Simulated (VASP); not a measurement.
# How the atoms of VSe₂ vibrate

VSe₂, trigonal, space group P3̄m1 (No. 164); a = 3.506 Å and c = 6.756 Å. Drawn are two of the zone-centre modes. The arrows give direction and relative size of each atom's displacement. Modes computed with PBE+U in VASP (12 × 12 × 6 k-points), at the computed lattice constants.

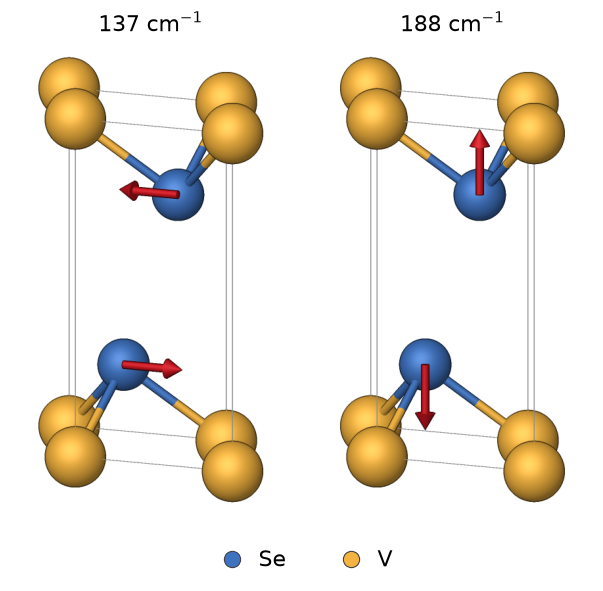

The mode at 137 cm⁻¹ is twofold, so the motion can also point elsewhere; in it the V atom stays at rest and the Se atoms move. The mode at 188 cm⁻¹: the V atom stays at rest and the Se atoms move.

The run is spin-polarised. Its layers are held together partly by dispersion forces, which PBE+U leaves out, so spacings and soft modes between them are uncertain. Below a transition temperature real VSe₂ is distorted by a charge-density wave; this is the undistorted cell.

Measured cost: 8.3 min on 4 MPI ranks of Intel Xeon 6975P-C (Granite Rapids), shared host (VASP, finite displacements, PBE+U, spin-polarised, VSe2, 3 atoms, k-mesh 12×12×6, cutoff 450 eV).
